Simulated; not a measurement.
**Rb_Al in AlN (P6_3mc), charge +1**

Aim: the structure, spin and electronic states of Rb_Al in AlN (P6_3mc) with charge +1. The model is a cell of 72 host atoms with 1 Al taken out and 1 Rb put in.

Program: an electronic-structure code. Level of theory: plane-wave PAW DFT, r2SCAN; relaxation and single points of a defect supercell at fixed charge in a uniform background. Results are calculated unless marked as measured.

**1. The starting structure**

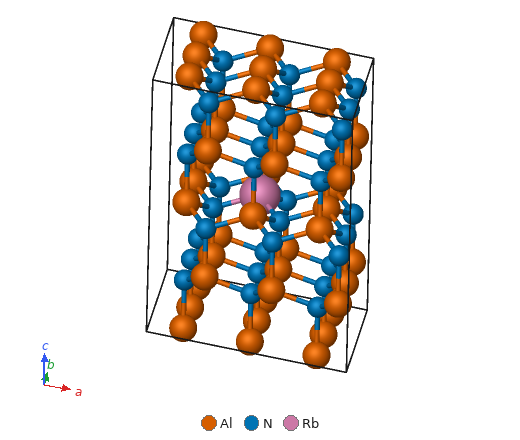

The starting structure, seen slightly off an axis (aluminium orange, nitrogen blue, rubidium pink). Some periodic images of atoms are drawn too.

The cell holds 72 atoms: 35 Al, 36 N and 1 Rb. Its edges and angles: a = 9.320 Å, b = 9.320 Å, c = 9.956 Å, α = 90.0°, β = 90.0°, γ = 120.0°. It derives from AlN (space group P6_3mc). Nearest the centre at fractional (0.444, 0.556, 0.500): Rb34 at 0.00 Å, N11 at 1.89 Å, N43 at 1.89 Å, N35 at 1.89 Å, N40 at 1.90 Å, Al9 at 3.07 Å, Al13 at 3.07 Å, Al41 at 3.07 Å. The cell carries charge +1.

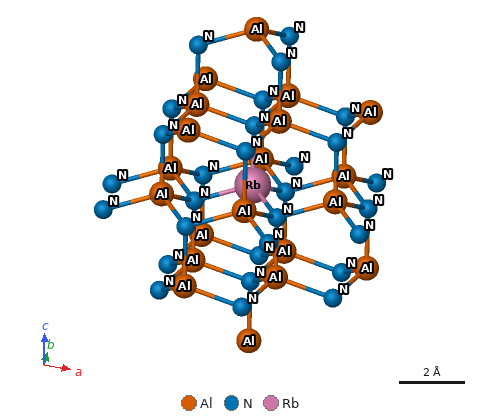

The atoms within 5 Å of the centre.

Structure file:

```xyz
72
Lattice="9.3196 0.0000 0.0000 -4.6598 8.0710 0.0000 0.0000 0.0000 9.9565" Properties=species:S:1:pos:R:3 pbc="T T T"
Al    1.5533    0.8968    2.4852
Al    0.0000    1.7936    4.9743
N     1.5533    0.8968    4.3848
N     0.0000    1.7936    1.8957
Al    1.5533    0.8968    7.4634
Al    0.0000    1.7936    9.9525
N     1.5533    0.8968    9.3631
N     0.0000    1.7936    6.8739
Al    0.0000    3.5871    2.4852
Al   -1.5533    4.4839    4.9743
N     0.0000    3.5871    4.3848
N    -1.5533    4.4839    1.8957
Al    0.0000    3.5871    7.4634
Al   -1.5533    4.4839    9.9525
N     0.0000    3.5871    9.3631
N    -1.5533    4.4839    6.8739
Al   -1.5533    6.2774    2.4852
Al   -3.1065    7.1742    4.9743
N    -1.5533    6.2774    4.3848
N    -3.1065    7.1742    1.8957
Al   -1.5533    6.2774    7.4634
Al   -3.1065    7.1742    9.9525
N    -1.5533    6.2774    9.3631
N    -3.1065    7.1742    6.8739
Al    4.6598    0.8968    2.4852
Al    3.1065    1.7936    4.9743
N     4.6598    0.8968    4.3848
N     3.1065    1.7936    1.8957
Al    4.6598    0.8968    7.4634
Al    3.1065    1.7936    9.9525
N     4.6598    0.8968    9.3631
N     3.1065    1.7936    6.8739
Al    3.1065    3.5871    2.4852
Rb    1.5533    4.4839    4.9743
N     3.1065    3.5871    4.3848
N     1.5533    4.4839    1.8957
Al    3.1065    3.5871    7.4634
Al    1.5533    4.4839    9.9525
N     3.1065    3.5871    9.3631
N     1.5533    4.4839    6.8739
Al    1.5533    6.2774    2.4852
Al    0.0000    7.1742    4.9743
N     1.5533    6.2774    4.3848
N     0.0000    7.1742    1.8957
Al    1.5533    6.2774    7.4634
Al    0.0000    7.1742    9.9525
N     1.5533    6.2774    9.3631
N     0.0000    7.1742    6.8739
Al    7.7663    0.8968    2.4852
Al    6.2130    1.7936    4.9743
N     7.7663    0.8968    4.3848
N     6.2130    1.7936    1.8957
Al    7.7663    0.8968    7.4634
Al    6.2130    1.7936    9.9525
N     7.7663    0.8968    9.3631
N     6.2130    1.7936    6.8739
Al    6.2130    3.5871    2.4852
Al    4.6598    4.4839    4.9743
N     6.2130    3.5871    4.3848
N     4.6598    4.4839    1.8957
Al    6.2130    3.5871    7.4634
Al    4.6598    4.4839    9.9525
N     6.2130    3.5871    9.3631
N     4.6598    4.4839    6.8739
Al    4.6598    6.2774    2.4852
Al    3.1065    7.1742    4.9743
N     4.6598    6.2774    4.3848
N     3.1065    7.1742    1.8957
Al    4.6598    6.2774    7.4634
Al    3.1065    7.1742    9.9525
N     4.6598    6.2774    9.3631
N     3.1065    7.1742    6.8739
```

Screening for the image-charge correction: ε∞ = (4.49, 4.49, 4.72), ε0 = (8.15, 8.15, 9.65), computed on the host (DFPT, PBEsol, on the r2SCAN cell), and a cell off the functional's own equilibrium shifts the ionic part.

The cell's shortest repeat is 9.3 Å.

The run is spin-polarised, with the moment locked to 3 μB.

**2. Relaxation, r2SCAN**

Each atom starts 0.05 Å or so off its site in a random direction: a symmetric start keeps its symmetry, and would miss off-centre moves and Jahn–Teller distortions. Forces are taken at one point at (¼, ¼, ¼). The cell holds 1 electron fewer than the neutral one, with a uniform background that keeps it neutral on the whole. The moment is locked at 3 μB to get this spin state; other moments, where tried, are runs of their own.

Contents of qp1_M3.relax/input.yaml:

```yaml
crystal:
  lattice:
    - [9.31956554, 9.0e-08, 0.0]
    - [-4.65978284, 8.07098046, 0.0]
    - [0.0, 0.0, 9.95647772]
  atoms:
    - { symbol: Al, position: [0.22222222, 0.11111111, 0.24960167] }
    - { symbol: Al, position: [0.11111111, 0.22222222, 0.49960167] }
    - { symbol: "N", position: [0.22222222, 0.11111111, 0.44039833] }
    - { symbol: "N", position: [0.11111111, 0.22222222, 0.19039833] }
    - { symbol: Al, position: [0.22222222, 0.11111111, 0.74960167] }
    - { symbol: Al, position: [0.11111111, 0.22222222, 0.99960167] }
    - { symbol: "N", position: [0.22222222, 0.11111111, 0.94039833] }
    - { symbol: "N", position: [0.11111111, 0.22222222, 0.69039833] }
    - { symbol: Al, position: [0.22222222, 0.44444444, 0.24960167] }
    - { symbol: Al, position: [0.11111111, 0.55555556, 0.49960167] }
    - { symbol: "N", position: [0.22222222, 0.44444444, 0.44039833] }
    - { symbol: "N", position: [0.11111111, 0.55555556, 0.19039833] }
    - { symbol: Al, position: [0.22222222, 0.44444444, 0.74960167] }
    - { symbol: Al, position: [0.11111111, 0.55555556, 0.99960167] }
    - { symbol: "N", position: [0.22222222, 0.44444444, 0.94039833] }
    - { symbol: "N", position: [0.11111111, 0.55555556, 0.69039833] }
    - { symbol: Al, position: [0.22222222, 0.77777778, 0.24960167] }
    - { symbol: Al, position: [0.11111111, 0.88888889, 0.49960167] }
    - { symbol: "N", position: [0.22222222, 0.77777778, 0.44039833] }
    - { symbol: "N", position: [0.11111111, 0.88888889, 0.19039833] }
    - { symbol: Al, position: [0.22222222, 0.77777778, 0.74960167] }
    - { symbol: Al, position: [0.11111111, 0.88888889, 0.99960167] }
    - { symbol: "N", position: [0.22222222, 0.77777778, 0.94039833] }
    - { symbol: "N", position: [0.11111111, 0.88888889, 0.69039833] }
    - { symbol: Al, position: [0.55555556, 0.11111111, 0.24960167] }
    - { symbol: Al, position: [0.44444444, 0.22222222, 0.49960167] }
    - { symbol: "N", position: [0.55555556, 0.11111111, 0.44039833] }
    - { symbol: "N", position: [0.44444444, 0.22222222, 0.19039833] }
    - { symbol: Al, position: [0.55555556, 0.11111111, 0.74960167] }
    - { symbol: Al, position: [0.44444444, 0.22222222, 0.99960167] }
    - { symbol: "N", position: [0.55555556, 0.11111111, 0.94039833] }
    - { symbol: "N", position: [0.44444444, 0.22222222, 0.69039833] }
    - { symbol: Al, position: [0.55555556, 0.44444444, 0.24960167] }
    - { symbol: Rb, position: [0.44444444, 0.55555556, 0.49960167] }
    - { symbol: "N", position: [0.55555556, 0.44444444, 0.44039833] }
    - { symbol: "N", position: [0.44444444, 0.55555556, 0.19039833] }
    - { symbol: Al, position: [0.55555556, 0.44444444, 0.74960167] }
    - { symbol: Al, position: [0.44444444, 0.55555556, 0.99960167] }
    - { symbol: "N", position: [0.55555556, 0.44444444, 0.94039833] }
    - { symbol: "N", position: [0.44444444, 0.55555556, 0.69039833] }
    - { symbol: Al, position: [0.55555556, 0.77777778, 0.24960167] }
    - { symbol: Al, position: [0.44444444, 0.88888889, 0.49960167] }
    - { symbol: "N", position: [0.55555556, 0.77777778, 0.44039833] }
    - { symbol: "N", position: [0.44444444, 0.88888889, 0.19039833] }
    - { symbol: Al, position: [0.55555556, 0.77777778, 0.74960167] }
    - { symbol: Al, position: [0.44444444, 0.88888889, 0.99960167] }
    - { symbol: "N", position: [0.55555556, 0.77777778, 0.94039833] }
    - { symbol: "N", position: [0.44444444, 0.88888889, 0.69039833] }
    - { symbol: Al, position: [0.88888889, 0.11111111, 0.24960167] }
    - { symbol: Al, position: [0.77777778, 0.22222222, 0.49960167] }
    - { symbol: "N", position: [0.88888889, 0.11111111, 0.44039833] }
    - { symbol: "N", position: [0.77777778, 0.22222222, 0.19039833] }
    - { symbol: Al, position: [0.88888889, 0.11111111, 0.74960167] }
    - { symbol: Al, position: [0.77777778, 0.22222222, 0.99960167] }
    - { symbol: "N", position: [0.88888889, 0.11111111, 0.94039833] }
    - { symbol: "N", position: [0.77777778, 0.22222222, 0.69039833] }
    - { symbol: Al, position: [0.88888889, 0.44444444, 0.24960167] }
    - { symbol: Al, position: [0.77777778, 0.55555556, 0.49960167] }
    - { symbol: "N", position: [0.88888889, 0.44444444, 0.44039833] }
    - { symbol: "N", position: [0.77777778, 0.55555556, 0.19039833] }
    - { symbol: Al, position: [0.88888889, 0.44444444, 0.74960167] }
    - { symbol: Al, position: [0.77777778, 0.55555556, 0.99960167] }
    - { symbol: "N", position: [0.88888889, 0.44444444, 0.94039833] }
    - { symbol: "N", position: [0.77777778, 0.55555556, 0.69039833] }
    - { symbol: Al, position: [0.88888889, 0.77777778, 0.24960167] }
    - { symbol: Al, position: [0.77777778, 0.88888889, 0.49960167] }
    - { symbol: "N", position: [0.88888889, 0.77777778, 0.44039833] }
    - { symbol: "N", position: [0.77777778, 0.88888889, 0.19039833] }
    - { symbol: Al, position: [0.88888889, 0.77777778, 0.74960167] }
    - { symbol: Al, position: [0.77777778, 0.88888889, 0.99960167] }
    - { symbol: "N", position: [0.88888889, 0.77777778, 0.94039833] }
    - { symbol: "N", position: [0.77777778, 0.88888889, 0.69039833] }
  host:
    repeats: [3, 3, 2]
    atoms:
      - { symbol: Al, position: [0.66666667, 0.33333333, 0.49920333] }
      - { symbol: Al, position: [0.33333333, 0.66666667, 0.99920333] }
      - { symbol: "N", position: [0.66666667, 0.33333333, 0.88079667] }
      - { symbol: "N", position: [0.33333333, 0.66666667, 0.38079667] }
total_charge: 1
basis:
  ecutwfc: 500
  xc_grid: 2
hamiltonian:
  xc: r2scan
  pseudopotentials: { kind: paw, paw: { folder: soft_1 } }
kpoints:
  mp_grid: { grid: [1, 1, 1], shift: [0.25, 0.25, 0.25] }
magnetization:
  spin_polarized: true
  initial_magnetization: 3
  spin_locking: { lock_magnetization: hard }
scf:
  occupations: { method: fixed }
  max_iter: 60
output:
  forces: true
  charged_corrections:
    epsilon: [4.49, 4.49, 4.72]
    static_epsilon: [8.15, 8.15, 9.65]
    defect_position: [0.444444, 0.555556, 0.499602]
relax:
  f_tol: 0.02
  max_steps: 80
  random_displacement: { amplitude: 0.05, seed: 5226 }
checkpoint:
  write: "../qp1_M3.relax.run"
  compress: false
  write_wavefunctions: true
  write_every: 100000
```

Run with:

```console
> dft run input.yaml --threads 4 --pin off --max-ram 15073MiB --backend cpu --events-out ev --progress --plain --runs-dir out
```

Numbers of over 12 decimals in the logs are rounded to 6 here.

What it wrote:

```text
[... repeated set-up lines and file paths are left out, and long positions are rounded to six places ...]
Warning: This run holds its total moment fixed (magnetization.spin_locking.lock_magnetization: hard) and mixes its density by anderson or broyden (scf.mixing.algorithm, typed or taken by auto). [...]
Engine: dft, aarch64-unknown-linux-gnu
Pseudopotentials: kind: paw
Pseudopotential: Al, paw, valence charge 3, recommended cutoff 500 eV (meta_gga), soft_1/Al.paw
Pseudopotential: N, paw, valence charge 5, recommended cutoff 500 eV (meta_gga), soft_1/N.paw
Pseudopotential: Rb, paw, valence charge 9, recommended cutoff 500 eV (meta_gga), soft_1/Rb.paw
Functional definition: r2SCAN
  parameter k0 = 0.174
  parameter k1 = 0.065
  parameter a1 = 4.9479
  exchange = r2scan_x(k0 = k0, k1 = k1, a1 = a1)
  correlation = r2scan_c
Crystal: 72 atoms, lattice volume = 748.907 Å³
Basis set: ecut = 500 eV, 18913 PW (Γ), exchange–correlation on 144×144×150 points (8 copies of the dense FFT grid, shifted against one another)
Bands: 220, of which v1, the nominal top of the filled ones, is band 147 counted from 1 (146 counted from 0)
Symmetry: 1 space group operations
k-points: 1
Non-local potential: Al, projectors of the file, l = 0: 2, l = 1: 2, l = 2: 1
Non-local potential: N, projectors of the file, l = 0: 2, l = 1: 2, l = 2: 1
Non-local potential: Rb, projectors of the file, l = 0: 3, l = 1: 2, l = 2: 2
PAW form: soft (Blöchl's): semilocal exchange-correlation on the pseudo side does not see the compensation charge
PAW frozen core: Al, regenerated for the run's functional (the file was generated under x = pbe(κ = 0.804, μ = 0.219515), c = pbe(β = 0.066725))
PAW frozen core: N, regenerated for the run's functional (the file was generated under x = pbe(κ = 0.804, μ = 0.219515), c = pbe(β = 0.066725))
PAW frozen core: Rb, regenerated for the run's functional (the file was generated under x = pbe(κ = 0.804, μ = 0.219515), c = pbe(β = 0.066725))
PAW one-centre angular grid: Al, 302 points (default); XC on 160 Gauss nodes
PAW one-centre angular grid: N, 302 points (default); XC on 160 Gauss nodes
PAW one-centre angular grid: Rb, 302 points (default); XC on 160 Gauss nodes
Initial density: superposition of atomic densities (chi_scale 0.1, normalization cell, long waves kept (reshape's long-wave potential 0.20 eV rms))
Starting moments: Σ|m| = 3 μB on 72 of 72 sites
Initial wavefunctions: pseudopotential atomic-orbital guess
Functional: x = r2scan, c = r2scan; τ floored in thin density (d = 2e-4 eV/Å³)
SCF iter   1: F=—  HF=-36189.819542 eV  |F-HF|=—  |Δ(HF+E_count)|=         —  Δρ=7.04e-2 (↑7.04e-2 ↓6.71e-2)  dr2=1.73e2  dr2_τ=4.97e0  dr2_m=9.27e-1  M=3.000 μB ∫|m|=3.009 μB  β_m=1.20  ethr=3.10e-3  ⟨swp⟩=5.0  Hψ=1508  notcnv=0  defer=138
preconditioner: auto → Resta (q_TF=auto, 2.333 Å⁻¹)  ε∞=3.3  [insulator: Δε(μ)=0.233 eV  Ē_g=15.116 eV  n_scr=156 (ndim 8)  ℏωp=23.1 eV  f_vac=0.000  ε∞_Penn≈3.3]
spin=Collinear: Resta preconditioning applied to the charge; magnetization (m = ρ↑ − ρ↓) channel mixes plain (no charge-response kernel on spin).
SCF iter   2: F=—  HF=-36155.923195 eV  |F-HF|=—  |Δ(HF+E_count)|=    3.39e1  Δρ=3.53e-2 (↑3.53e-2 ↓3.53e-2)  dr2=4.75e1  dr2_τ=3.77e-1  dr2_m=1.89e-2  M=3.000 μB ∫|m|=3.204 μB  β_m=1.20  ethr=3.10e-3  ⟨swp⟩=3.0  Hψ=763  notcnv=0  defer=140  κ⁻¹=1.0e0(r=1)
SCF iter   3: F=—  HF=-36150.814399 eV  |F-HF|=—  |Δ(HF+E_count)|=    5.11e0  Δρ=1.77e-2 (↑1.77e-2 ↓1.74e-2)  dr2=5.97e0  dr2_τ=6.24e-2  dr2_m=1.05e-2  M=3.000 μB ∫|m|=3.267 μB  β_m=1.20  ethr=3.10e-3  ⟨swp⟩=3.0  Hψ=920  notcnv=0  defer=142  κ⁻¹=6.3e-2(r=2)
SCF iter   4: F=—  HF=-36151.484163 eV  |F-HF|=—  |Δ(HF+E_count)|=   6.70e-1  Δρ=1.18e-2 (↑1.18e-2 ↓1.17e-2)  dr2=2.10e0  dr2_τ=3.07e-2  dr2_m=1.96e-3  M=3.000 μB ∫|m|=3.226 μB  β_m=1.20  ethr=2.04e-3  ⟨swp⟩=2.5  Hψ=534  notcnv=0  defer=142  κ⁻¹=6.5e-3(r=3)
[...]
Magnetization: 3.0000 μB (148.0000 up, 145.0000 down)
Absolute magnetization: 3.3519 μB (∫|ρ↑−ρ↓|, with the PAW one-centre terms)
Spin contamination: 0.0206 ħ² per cell (⟨S²⟩ above its minimum at these occupations)
Per-site moments (μB) at R_I (Å): [(0.000119209, 0.773303), (-0.000818429, 0.763362), (0.0046521, 0.771841), [... 69 left out ...]
Free energy (F): -36161.100404 eV
Harris-Foulkes:  -36161.100404 eV  (|F-HF|=5.95e-9)
Internal energy: -36161.100404 eV  (E = F + TS)
E sigma→0 (E₀):  -36161.100404 eV
Fermi energy:    7.978066 (↑ 7.625505, ↓ 7.978066) eV
--- Per-component energies (eV) ---
  E_band       = 400.595660
  E_kinetic    = 5842.742664
  E_local      = -7918.560924  (includes V_loc(G=0)·N_el)
  E_nonlocal   = 1756.236527
  E_hartree    = 2881.223572
  E_xc         = -3545.652322
  E_vxc        = -4347.327088  (∫ρ·V_xc dr)
  E_paw        = -23945.699105  (= ΣΔE_a)
  E_vpaw       = -926.429334  (= ΣTr[D̂ρ^β])
  E_aug_tail   = 0.000298  (compensation charges beyond the density's cutoff)
  E_vtau       = 231.486731  (kinetic-family band-sum trace: ∫τ·v_τ [+ j·A + Jᵃ·Aᵃ] dr)
  E_ewald      = -11228.076069
  E_core_change = -3.315044  (= ΣΔE_core)
  E_smearing   = -0.000000  (= −TS)
  E_closure    = 0.000000  (closes the sum)
  E_deformation_potential = 17.553696  (in the stress; not in F)
  Σ components = -36161.100404   (vs F -36161.100404, Δ=0.00e0)
--- Forces (eV/Å), atoms counted from 1 ---
  atom   1  Al    -0.00238999     0.00154281    -0.00158098
  atom   2  Al     0.00450484     0.00290212     0.00185858
  [... 6 atoms left out ...]
  atom   9  Al     0.00361079     0.00107219    -0.00126748
  [... 1 atom left out ...]
  atom  11  N     -0.00015088    -0.00210024    -0.00023900
  [... 1 atom left out ...]
  atom  13  Al    -0.00213895    -0.00484885    -0.00319513
  [... 20 atoms left out ...]
  atom  34  Rb    -0.00069276    -0.00024965     0.00260502
  atom  35  N      0.00409613    -0.00156666     0.00114743
  [... 1 atom left out ...]
  atom  37  Al     0.00156125    -0.00057193    -0.01098262
  [... 2 atoms left out ...]
  atom  40  N      0.00383926    -0.00154101     0.00483837
  atom  41  Al     0.00074447    -0.00468829    -0.00167458
  [... 1 atom left out ...]
  atom  43  N      0.00182207     0.00370299    -0.00070143
  [... 1 atom left out ...]
  atom  45  Al     0.00340290     0.00445695    -0.00381627
  [... 27 atoms left out ...]
  max |Σ_I F_I| component: 3.21e-2 eV/Å
--- Charged-cell corrections in eV (Makov–Payne, q = +1.000 e, ε = [8.150, 8.150, 9.650]) ---
  F (periodic)     = -36161.100404  (uncorrected; the corrections below are reported, never added to it)
  E_corr1          = +0.262777  (monopole, q²α_M/2ε̄L, of the cell on which ε is isotropic)
  F Makov-Payne    = -36160.837627  (F + E_corr1; no measured alignment; for a localised charge, not one spread in a band: unchecked)
  no potential alignment in this run, which stands beside a crystal: run the host's input off dft write-host-input, and read the two finished runs by dft place-levels (neither reads a slab, a wire or a sheet, whose cell leaves a vacuum)
--- Band table (eV) ---
  k-point 0 ↑: bands = ["-18.8590", "-8.7617", "-8.6312", "-8.3862", [... 212 left out ...] "18.2169", "18.3145", "18.4648", "18.5837"]
  k-point 0 ↓: bands = ["-18.6620", "-8.5849", "-8.3087", "-8.2602", [... 212 left out ...] "18.2355", "18.3610", "18.5254", "18.6424"]
--- Relaxed structure (14 steps of the walk, 12 accepted, 0 SCFs on fresh bases) ---
  F+E_penalty+E_count = -36161.10040409 eV   max|allowed force component| = 1.150e-2 eV/Å
  atoms:
    - { symbol: Al, position: [0.223118, 0.111028, 0.247747] }
    - { symbol: Al, position: [0.105427, 0.213250, 0.499700] }
    [... 6 atoms left out ...]
    - { symbol: Al, position: [0.215390, 0.441045, 0.236437] }
    [... 1 atom left out ...]
    - { symbol: N, position: [0.167040, 0.417149, 0.421747] }
    [... 1 atom left out ...]
    - { symbol: Al, position: [0.212386, 0.439037, 0.762019] }
    [... 20 atoms left out ...]
    - { symbol: Rb, position: [0.440037, 0.560856, 0.507442] }
    - { symbol: N, position: [0.578743, 0.422131, 0.424884] }
    [... 1 atom left out ...]
    - { symbol: Al, position: [0.561893, 0.438999, 0.759589] }
    [... 2 atoms left out ...]
    - { symbol: N, position: [0.445333, 0.555474, 0.745672] }
    - { symbol: Al, position: [0.559884, 0.785586, 0.236427] }
    [... 1 atom left out ...]
    - { symbol: N, position: [0.583722, 0.833808, 0.421737] }
    [... 1 atom left out ...]
    - { symbol: Al, position: [0.561851, 0.788498, 0.762119] }
    [... 27 atoms left out ...]
[key lines of the parts left out:]
SCF converged after 2 iterations
```

Run time: 8.3 min. Hardware: 4 threads of Arm Neoverse V1, shared host; peak memory 2.7 GiB.

(Part 1 of 2 ends here.)

[Logs are printed without paths, hosts, clocks, repeated set-up lines and the standing remarks that a program may print on its own settings, such as how far it seeks lower states.]

[Hosts, paths, dates, database ids (printed as entryN), source tags and the programs' standing remarks are cut or masked in the printed files.]

[A defect's name tells the site on which it was built; relaxed atoms can leave that site.]

[For some hosts the program warned that the k-mesh of the response run may be too coarse for force constants and the static dielectric constant; such warnings are not shown here.]
